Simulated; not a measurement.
# Ba_i in BaH₂: formation energy and charge states

A Ba interstitial, placed in a void with 5 neighbours (Ba_i) in BaH₂ (Pnma), in a supercell of 96 atoms. The energies are PBEsol results of an electronic-structure code. Formation energies are given with chemical potentials of the pure elements. For Ba this is the Ba-rich limit, where the defect costs the least; under H-rich conditions every energy is 1.67 eV higher. The solid line is the lowest formation energy, dotted lines continue each charge state, and the slope is the charge.

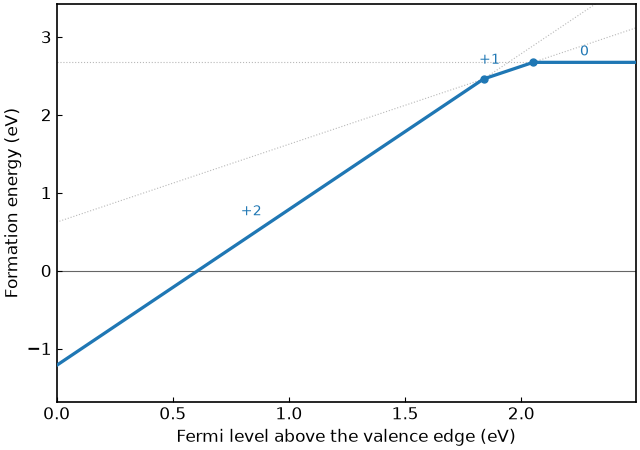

From the valence edge to the conduction edge the lowest charge state goes +2 → +1 → 0. The transition levels are ε(+2/+1) = 1.84 eV and ε(+1/0) = 2.05 eV, counted from the valence edge. The range of +1 is narrower than the shift that the finite-size corrections give these levels, so it is uncertain. The formation energy is negative below about 0.6 eV; the crystal would take up the defect until the Fermi level leaves that range.

| charge state | formation energy at the valence edge (eV) | at the conduction edge (eV) |
| --- | --- | --- |
| +2 | −1.22 | 3.77 |
| +1 | 0.62 | 3.11 |
| 0 | 2.67 | 2.67 |

Charge states from +2 to −1 were run. In charge state −1 carriers would sit in a band of the host, so it is left out. Only this site was run; in some charge states another one may be lower. The corrections for finite cell size reach 1.07 eV. PBEsol gives a gap of 2.49 eV, probably less than the measured one, and it can misplace deep levels by several tenths of an eV.

Unless a measurement is named, the values are calculated.

Measured cost of this study's runs, whether or not they are used above, all on 4 threads of Arm Neoverse V1, shared host:

| run | level | formula | atoms | charge | k-mesh | cutoff | runs | wall time |
| --- | --- | --- | --- | --- | --- | --- | --- | --- |
| relaxation of atoms | PBEsol, spin-polarised | Ba33H64 | 97 | -1 | 1×1×1 | 420 eV | 1 | 17 min |
| relaxation of atoms | PBEsol | Ba33H64 | 97 | 0 | 1×1×1 | 420 eV | 1 | 7 min |
| relaxation of atoms | PBEsol, spin-polarised | Ba33H64 | 97 | +1 | 1×1×1 | 420 eV | 1 | 12 min |
| relaxation of atoms | PBEsol | Ba33H64 | 97 | +2 | 1×1×1 | 420 eV | 1 | 6.6 min |
| relaxation of atoms | PBEsol, spin-polarised | Ba33H64 | 97 | 0 | 1×1×1 | 420 eV | 1 | 11 min |
| relaxation of atoms | PBEsol | BaH2 | 24 | 0 | 2×1×2 | 420 eV | 1 | 8.9 s |
| SCF and bands | PBEsol | BaH2 | 12 | 0 | 4×7×4 | 420 eV | 2 | 58 to 60 s each |
| SCF and fields at the nuclei, from a saved state | PBEsol, spin-polarised | Ba33H64 | 97 | -1 | 2×2×2 | 420 eV | 1 | 9.3 min |
| SCF, from a saved state | PBEsol | Ba33H64 | 97 | 0 | 2×2×2 | 420 eV | 4 | 2.7 to 3.3 min each |
| SCF and fields at the nuclei, from a saved state | PBEsol, spin-polarised | Ba33H64 | 97 | +1 | 2×2×2 | 420 eV | 1 | 6.6 min |
| SCF, from a saved state | PBEsol | Ba33H64 | 97 | +2 | 2×2×2 | 420 eV | 1 | 3.2 min |
| SCF and fields at the nuclei, from a saved state | PBEsol, spin-polarised | Ba33H64 | 97 | 0 | 2×2×2 | 420 eV | 1 | 7.9 min |
| SCF | PBEsol | BaH2 | 24 | 0 | 4×2×4 | 420 eV | 1 | 16 s |
| place-levels (post-processing) | PBEsol | Ba33H64 | 97 | 0 | – | – | 1 | 0.68 s |

Each time is that of one step. Some steps read the files of earlier runs, which need not all be listed here.
